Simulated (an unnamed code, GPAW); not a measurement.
# Ca3GeS (model structure): what the settings do to the optical spectrum

Aim: to see which settings the spectrum of Ca3GeS (model structure) depends on. The structure is a model built here, which may or may not match a known phase. It was built so: All O replaced by S and Sn replaced by Ge in the Pm-3m structure of Ca3SnO. The cell is first relaxed with the unnamed code.

Program: GPAW 26.7.0. Level of theory: DFT, PBE, plane-wave PAW (GPAW data sets), scalar-relativistic, RPA, optical limit. Results are calculated unless marked as measured.

## (1) Set-up

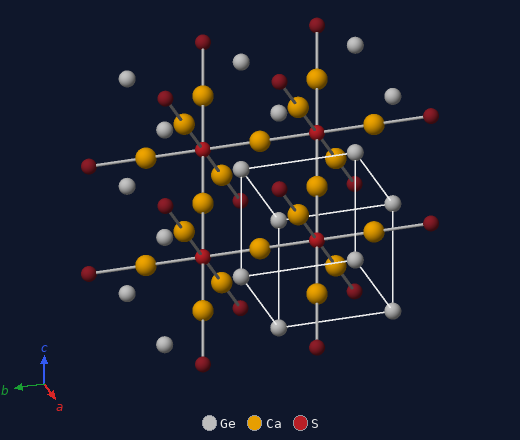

The cell as given, from a free direction (germanium light grey, calcium orange, sulfur red). 1×2×2 cells are drawn. Some periodic images of atoms are drawn too.

## (2) Relaxation

The structure was built or cut out here, so it is relaxed before any spectrum is computed.

This step: DFT, PBE, plane-wave PAW, default files, scalar-relativistic, relaxation (unnamed code).

The input, input.yaml:

```yaml
crystal:
  lattice:
    - [4.95270668, 0.0, 0.0]
    - [0.0, 4.95270668, 0.0]
    - [0.0, 0.0, 4.95270668]
  atoms:
    - { symbol: Ge, position: [0.0, 0.0, 0.0] }
    - { symbol: Ca, position: [0.5, 0.5, 0.0] }
    - { symbol: Ca, position: [0.5, 0.0, 0.5] }
    - { symbol: Ca, position: [0.0, 0.5, 0.5] }
    - { symbol: S, position: [0.5, 0.5, 0.5] }
kpoints:
  mp_grid: { grid: [5, 5, 5] }
scf:
  occupations: { method: fermi_dirac, width: 0.05 }
hamiltonian:
  xc: pbe
output:
  forces: true
  stress: true
relax:
  f_tol: 0.02
  max_steps: 50
  cell: {}
```

Command:

```bash
dft run input.yaml --threads 1 --pin off --max-ram 4096MiB --backend cpu --events-out ev --progress --plain --runs-dir out
```

Numbers of over 12 decimals in the logs are rounded to 6 here.

The program printed:

```text
Engine: dft, aarch64-unknown-linux-gnu
Pseudopotentials: kind: paw
Pseudopotential: Ge, paw, valence charge 14, recommended cutoff 420 eV (normal), Ge.paw
Pseudopotential: Ca, paw, valence charge 10, recommended cutoff 420 eV (normal), Ca.paw
Pseudopotential: S, paw, valence charge 6, recommended cutoff 420 eV (normal), S.paw
Functional definition: PBE
  parameter kappa = 0.804
[...]
F+E_penalty+E_count = -10652.34776962 eV   max|allowed force component| = 7.918e-30 eV/Å   (the final SCF, on the basis selected at the relaxed cell)
  cell:  # Å, volume = 145.2021 Å³
    - [5.256028, 0, 0]
    - [0, 5.256028, 0.0]
    - [0, 0.0, 5.256028]
  atoms:
    - { symbol: Ge, position: [0, 0, 0] }
    - { symbol: Ca, position: [0.5, 0.5, 0] }
    - { symbol: Ca, position: [0.5, 0, 0.5] }
    - { symbol: Ca, position: [0, 0.5, 0.5] }
    - { symbol: S, position: [0.5, 0.5, 0.5] }
[key lines of the parts left out:]
SCF converged after 5 iterations
Free energy (F): -10652.347770 eV
Fermi energy:    7.045303 eV
P = ⅓ Tr σ = 0.0020 GPa (0.020 kbar)
```

It took 16 s on 1 thread of Arm Neoverse V2, shared host; peak memory 0.39 GiB.

Step by step:

```
step  energy less that of the first step (eV)  largest force component (eV/Å)  pressure (GPa)  volume (Å³)
   1                                   0.0000                          0.0000           10.02       121.49
   2                                  -0.6085                          0.0000            1.45       140.10
   3                                  -0.6286                          0.0000            0.34       143.81
   4                                  -0.6299                          0.0000            0.02       144.98
  5*                                  -0.6327                          0.0000            0.06       144.98
   6                                  -0.6327                          0.0000            0.00       145.20
  7*                                  -0.6328                          0.0000            0.00       145.20
```

Relaxation steps marked * repeat the geometry before them on a plane-wave basis chosen anew for their cell, so energy and pressure can jump there.

Forces are held to the 48 operations that the run works with; a distortion that breaks them can't arise in this run.

| conventional cell, symmetrised | before | after | change |
| --- | --- | --- | --- |
| a (Å) | 4.953 | 5.256 | +6.1 % |
| b (Å) | 4.953 | 5.256 | +6.1 % |
| c (Å) | 4.953 | 5.256 | +6.1 % |
| volume (Å³/atom) | 24.30 | 29.04 | +19.5 % |

Final coordinates:

```xyz
5
Lattice="5.2560 0.0000 0.0000 0.0000 5.2560 0.0000 0.0000 0.0000 5.2560" Properties=species:S:1:pos:R:3 pbc="T T T"
Ge    0.0000    0.0000    0.0000
Ca    2.6280    2.6280    0.0000
Ca    2.6280    0.0000    2.6280
Ca    0.0000    2.6280    2.6280
S     2.6280    2.6280    2.6280
```

The relaxation ends with a pressure of 0.00 GPa.

## (3) Ground state

First the ground state: is it a metal or has it a gap?

This step: DFT, PBE, plane-wave PAW (GPAW data sets), scalar-relativistic, ground state (GPAW 26.7.0).

The input, gs.py:

```python
from ase import Atoms
from ase.dft.bandgap import bandgap
from gpaw import GPAW, PW, FermiDirac

atoms = Atoms(['Ge', 'Ca', 'Ca', 'Ca', 'S'],
              cell=[[5.256027660200, 0.000000000000, 0.000000000000],
                    [0.000000000000, 5.256027660200, 0.000000000000],
                    [0.000000000000, 0.000000000000, 5.256027660200]],
              scaled_positions=[[1.000000000000, 1.000000000000, 1.000000000000],
                                [0.500000000000, 0.500000000000, 0.000000000000],
                                [0.500000000000, 1.000000000000, 0.500000000000],
                                [1.000000000000, 0.500000000000, 0.500000000000],
                                [0.500000000000, 0.500000000000, 0.500000000000]],
              pbc=[True, True, True])
atoms.calc = GPAW(mode=PW(500), xc='PBE', kpts={'size': (4, 4, 4), 'gamma': True},
                  occupations=FermiDirac(0.05), maxiter=150, txt='gs.txt')
print('energy (eV)', atoms.get_potential_energy())
print('Fermi level (eV)', atoms.calc.get_fermi_level())
print('valence electrons', atoms.calc.get_number_of_electrons())
print('gap (eV)', bandgap(atoms.calc, output=None)[0])
print('direct gap (eV)', bandgap(atoms.calc, direct=True, output=None)[0])
atoms.calc.write('gs.gpw')
```

Command:

```bash
OMP_NUM_THREADS=1 python gs.py
```

The program printed:

```text
__  _  _
 | _ |_)|_||  |
 |__||  | ||/\| - 26.7.0

Versions:
  Python: 3.12.14
  ASE:    3.29.0
  Numpy:  2.5.5
  Scipy:  1.18.1
  Libxc:  7.0.0

Input parameters:
  mode=PW(ecut=500.0),
  kpts=MonkhorstPack(size=(4, 4, 4), gamma=True),
  maxiter=150,
  occupations=Occupations(name='fermi-dirac', width=0.05, fixmagmom=False),
  xc=XC(name='PBE')

Diagonalizing LCAO Hamiltonian
Converting LCAO to pw mode
[...]
| band index |      eig [eV] | occ [0-2] |
|          0 |       -36.859 |     2.000 |
|        ... |               |           |
|         13 |        -2.371 |     2.000 |
|         14 |         0.684 |     2.000 |
[...]
|         21 |         5.244 |     0.337 |
|         22 |         5.244 |     0.337 |

No gap
No difference between direct/indirect transitions

--- standard output ---
energy (eV) -19.346918
Fermi level (eV) 5.164187
valence electrons 40.0
gap (eV) 0.0
direct gap (eV) 0.0
[key lines of the parts left out:]
Converged in 13 steps
Free energy:     -19.349617
dipole moment: (-34.520423, -34.520423, -34.520423)  # |e|*Ang
```

Read-outs, printed or worked out from the files:

```
energy       : -19.35 eV
Fermi energy : 5.164 eV
electrons    : 40
```

There are states at the Fermi level within the smearing, so the occupations stay smeared and the carriers get a Drude term.

## (4) Bands for the response

At the fixed density, many empty bands are solved on the mesh of the response, since the spectrum sums over them.

This step: DFT, PBE, plane-wave PAW (GPAW data sets), scalar-relativistic, bands at fixed density (GPAW 26.7.0).

The input, nscf.py:

```python
from ase.dft.bandgap import bandgap
from gpaw import GPAW, FermiDirac

calc = GPAW('gs.gpw').fixed_density(kpts={'size': (6, 6, 6), 'gamma': True}, nbands=73, convergence={'bands': 67},
                                    occupations=FermiDirac(0.05), txt='nscf.txt')
print('gap (eV)', bandgap(calc, output=None)[0])
print('direct gap (eV)', bandgap(calc, direct=True, output=None)[0])
print('top band over the Fermi level (eV)', min(calc.get_eigenvalues(kpt=k)[66] for k in range(len(calc.get_ibz_k_points()))) - calc.get_fermi_level())
calc.write('full.gpw', mode='all')
```

Command:

```bash
OMP_NUM_THREADS=1 python nscf.py
```

The program printed:

```text
Diagonalizing LCAO Hamiltonian
Converting LCAO to pw mode
convergence criteria:
- Maximum integral of absolute [eigenst]ate change: 4e-08 eV^2 / valence electron
maximum number of iterations: 150

SCF iterations
|iter     |      energy | eigst |  dens |
|iter:   1||             | +3.56 |       |
|iter:   2||             | +2.27 |       |
|iter:   3||             | +1.17 |       |
[...]
|iter:  17||             | -6.86 |       |
|iter:  18||             | -7.30 |       |
|iter:  19||             | -7.71c|       |
SCF steps: 19
  __  _  _
 | _ |_)|_||  |
 |__||  | ||/\| - 26.7.0

Versions:
  Python: 3.12.14
  ASE:    3.29.0
  Numpy:  2.5.5
  Scipy:  1.18.1
  Libxc:  7.0.0

Input parameters:
  mode=PW(ecut=500.0),
  convergence={'bands': 67},
  gpts=array([28, 28, 28]),
  kpts=MonkhorstPack(size=(6, 6, 6), gamma=True),
  maxiter=150,
  nbands=73,
  occupations=Occupations(name='fermi-dirac', width=0.05, fixmagmom=False),
  parallel={},
  xc=XC(name='PBE')

--- standard output ---
gap (eV) 0.0
direct gap (eV) 0.0
top band over the Fermi level (eV) 17.047045
```

## (5) Dielectric function, RPA

Transitions between filled and empty bands, summed over the zone, give the optical response, so mesh, band count and broadening shape it.

The induced potential is part of this response.

This step: DFT, PBE, plane-wave PAW (GPAW data sets), scalar-relativistic, RPA, optical limit (GPAW 26.7.0).

The input, df.py:

```python
from gpaw.response.df import DielectricFunction

df = DielectricFunction('full.gpw', frequencies={'type': 'nonlinear', 'domega0': 0.03, 'omega2': 8},
                        ecut=80,
                        eta=0.1,
                        nbands=67,
                        rate=0.05,
                        txt='df.txt')
for direction in ['x']:
    df.get_dielectric_function(xc='RPA', direction=direction, filename=f'df_{direction}.csv')
```

Command:

```bash
OMP_NUM_THREADS=1 python df.py
```

The program printed:

```text
Using integrator: PointIntegrator
NonLinearFrequencyDescriptor(from 0.000 to 61.537 eV, 491 points)
Nonperiodic BCs:  [False False False]
Using integrator: PointIntegrator
NonLinearFrequencyDescriptor(from 0.000 to 61.537 eV, 491 points)
Nonperiodic BCs:  [False False False]
Using integrator: PointIntegrator

Calculating chi0 body with:
    Ground state adapter containing:
    Number of spins: 1
    Number of kpoints: 216
    Number of irreducible kpoints: 20
    Number of completely occupied states: 17
    Number of partially occupied states: 26

[...]
Integral kind: spectral function wings

Calculating drude chi0 with:
    Number of frequency points:491
    Plasma frequency decay rate: 0.05 eV

    Ground state adapter containing:
    Number of spins: 1
    Number of kpoints: 216
    Number of irreducible kpoints: 20
    Number of completely occupied states: 17
    Number of partially occupied states: 26

Symmetries of q_c:
    Direct symmetries (Uq -> q): 48
    Indirect symmetries (TUq -> q): 0
In total 48 allowed symmetries.

20 groups of equivalent kpoints. 90.740741% reduction.

Integral kind: intraband
Plasma frequency:
[[0.21+0.j 0.  +0.j 0.  +0.j]
 [0.  +0.j 0.21+0.j 0.  +0.j]
 [0.  +0.j 0.  +0.j 0.21+0.j]]
```

Numbers from this step:

```
centre of weight of the strongest loss peak in the window : 12.53 eV
```

The Im ε, E ∥ x has structure finer than the step of the table below, so its rows give means over 1 eV, whole bins alone (the curve runs from 0.305 to 17.0 eV). Peaks (eV: height): 0.7: 24.9, 1.5: 16.6, 2.0: 17.4, 2.8: 12.7.

Sum at mesh points, not converged in k. The Im ε, E ∥ x by photon energy; means over each step:

```csv
photon energy (eV),"Im ε, E ∥ x"
1,15.3
2,12.5
3,8.60
4,4.47
5,3.69
6,1.88
7,1.93
8,2.15
9,1.78
10,1.00
11,0.831
12,0.586
13,0.300
14,0.330
15,0.292
16,0.257
```

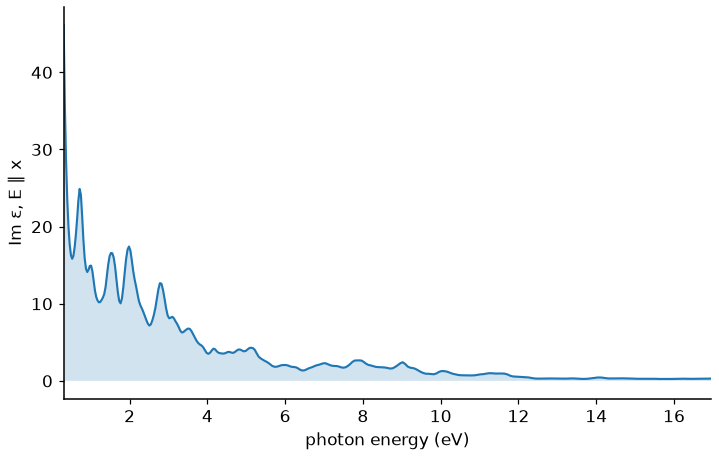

Im ε, E ∥ x against photon energy.

## (6) Local-field cutoff, 100 eV

Local fields come from the short-wavelength part of the response; the cutoff sets how many plane waves describe it.

df.py: that of step 5 with these lines changed.

```diff
@@ -3,3 +3,3 @@
 df = DielectricFunction('full.gpw', frequencies={'type': 'nonlinear', 'domega0': 0.03, 'omega2': 8},
-                        ecut=80,
+                        ecut=100,
                         eta=0.1,
```

Command:

```bash
OMP_NUM_THREADS=1 python df.py
```

The program printed:

```text
Using integrator: PointIntegrator
NonLinearFrequencyDescriptor(from 0.000 to 61.537 eV, 491 points)
Nonperiodic BCs:  [False False False]
Using integrator: PointIntegrator
NonLinearFrequencyDescriptor(from 0.000 to 61.537 eV, 491 points)
Nonperiodic BCs:  [False False False]
Using integrator: PointIntegrator

Calculating chi0 body with:
    Ground state adapter containing:
    Number of spins: 1
    Number of kpoints: 216
    Number of irreducible kpoints: 20
    Number of completely occupied states: 17
    Number of partially occupied states: 26

[...]
Integral kind: spectral function wings

Calculating drude chi0 with:
    Number of frequency points:491
    Plasma frequency decay rate: 0.05 eV

    Ground state adapter containing:
    Number of spins: 1
    Number of kpoints: 216
    Number of irreducible kpoints: 20
    Number of completely occupied states: 17
    Number of partially occupied states: 26

Symmetries of q_c:
    Direct symmetries (Uq -> q): 48
    Indirect symmetries (TUq -> q): 0
In total 48 allowed symmetries.

20 groups of equivalent kpoints. 90.740741% reduction.

Integral kind: intraband
Plasma frequency:
[[0.21+0.j 0.  +0.j 0.  +0.j]
 [0.  +0.j 0.21+0.j 0.  +0.j]
 [0.  +0.j 0.  +0.j 0.21+0.j]]
```

Numbers from this step:

- centre of weight of the strongest loss peak in the window: 12.54 eV

The Im ε has structure finer than the step of the table below, so its rows give means over 1 eV, whole bins alone (the curve runs from 0.305 to 17.0 eV). Peaks (eV: height): base run 0.7: 24.9, 1.5: 16.6, 2.0: 17.4, 2.8: 12.7; local-field cutoff, 100 eV 0.7: 24.9, 1.5: 16.6, 2.0: 17.4, 2.8: 12.7.

The runs together. The Im ε by photon energy; means over each step:

```
photon energy (eV)  base run  local-field cutoff, 100 eV
                 1      15.3                        15.3
                 2      12.5                        12.5
                 3      8.60                        8.59
                 4      4.47                        4.47
                 5      3.69                        3.69
                 6      1.88                        1.88
                 7      1.93                        1.92
                 8      2.15                        2.15
                 9      1.78                        1.78
                10      1.00                        1.00
                11     0.831                       0.832
                12     0.586                       0.590
                13     0.300                       0.300
                14     0.330                       0.332
                15     0.292                       0.295
                16     0.257                       0.257
```

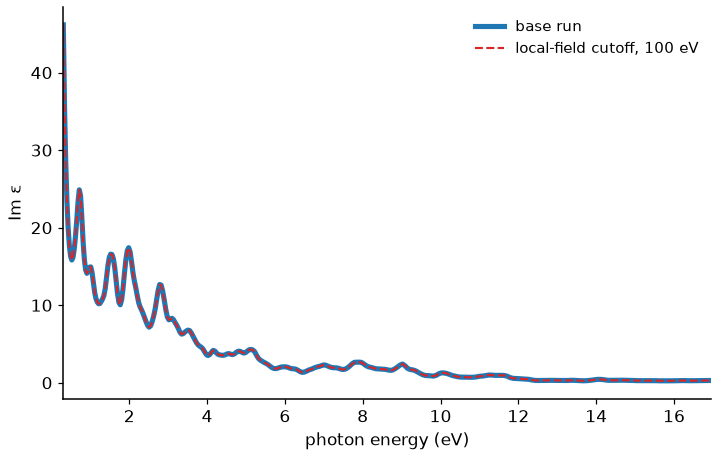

Im ε against photon energy.

The centre of weight of the strongest loss peak stays at 12.5 eV.

## (7) Tetrahedron sum

Another way to do the sum over the zone.

df.py: that of step 6 with these lines changed.

```diff
@@ -3,5 +3,6 @@
 df = DielectricFunction('full.gpw', frequencies={'type': 'nonlinear', 'domega0': 0.03, 'omega2': 8},
-                        ecut=100,
+                        ecut=80,
                         eta=0.1,
                         nbands=67,
+                        integrationmode='tetrahedron integration',
                         rate=0.05,
```

Command:

```bash
OMP_NUM_THREADS=1 python df.py
```

The program printed:

```text
Using integrator: TetrahedronIntegrator
NonLinearFrequencyDescriptor(from 0.000 to 61.537 eV, 491 points)
Nonperiodic BCs:  [False False False]
Using integrator: TetrahedronIntegrator
NonLinearFrequencyDescriptor(from 0.000 to 61.537 eV, 491 points)
Nonperiodic BCs:  [False False False]
Using integrator: TetrahedronIntegrator

Calculating chi0 body with:
    Ground state adapter containing:
    Number of spins: 1
    Number of kpoints: 216
    Number of irreducible kpoints: 20
    Number of completely occupied states: 17
    Number of partially occupied states: 26

[...]
In total 48 allowed symmetries.

20 groups of equivalent kpoints. 90.740741% reduction.

Calculating drude chi0 with:
    Number of frequency points:491
    Plasma frequency decay rate: 0.05 eV

    Ground state adapter containing:
    Number of spins: 1
    Number of kpoints: 216
    Number of irreducible kpoints: 20
    Number of completely occupied states: 17
    Number of partially occupied states: 26

Symmetries of q_c:
    Direct symmetries (Uq -> q): 48
    Indirect symmetries (TUq -> q): 0
In total 48 allowed symmetries.

20 groups of equivalent kpoints. 90.740741% reduction.

Plasma frequency:
[[0.01+0.j 0.  +0.j 0.  +0.j]
 [0.  -0.j 0.01+0.j 0.  +0.j]
 [0.  +0.j 0.  +0.j 0.01+0.j]]
```

The tetrahedron sum gives smoother curves; where it departs from the point sum, at least one of the two isn't converged on this mesh.

The Im ε has structure finer than the step of the table below, so its rows give means over 1 eV, whole bins alone (the curve runs from 0.305 to 17.0 eV). Peaks (eV: height): base run 0.7: 24.9, 1.5: 16.6, 2.0: 17.4, 2.8: 12.7; tetrahedron sum 0.7: 434.

The runs together. The Im ε by photon energy; means over each step:

```
photon energy (eV)  base run  tetrahedron sum
                 1      15.3              306
                 2      12.5             61.5
                 3      8.60             14.3
                 4      4.47             5.50
                 5      3.69             4.15
                 6      1.88             2.17
                 7      1.93             2.06
                 8      2.15             2.25
                 9      1.78             1.86
                10      1.00             1.11
                11     0.831            0.923
                12     0.586            0.603
                13     0.300            0.358
                14     0.330            0.341
                15     0.292            0.317
                16     0.257            0.269
```

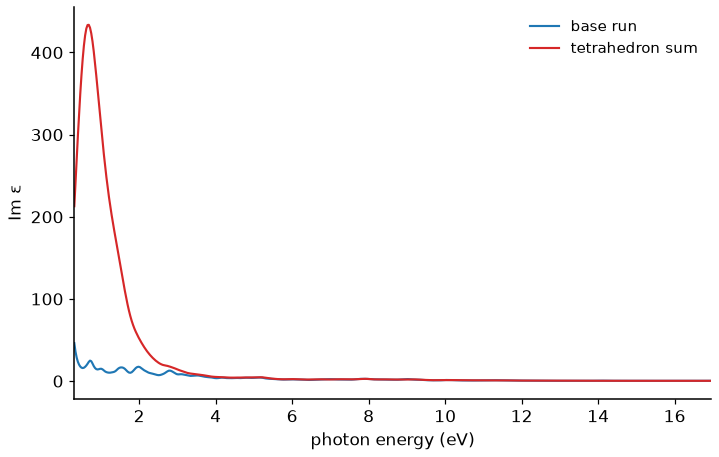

Im ε, plotted against photon energy.

(Part 1 of 2 ends here.)

[Machine, clock and banner lines and Python warnings are left out of the logs.]

[Logs are printed without paths, hosts, clocks, repeated set-up lines and the standing remarks that a program may print on its own settings, such as how far it seeks lower states.]

[Hosts, paths, dates, database ids (printed as entryN), source tags and the programs' standing remarks are cut or masked in the printed files.]
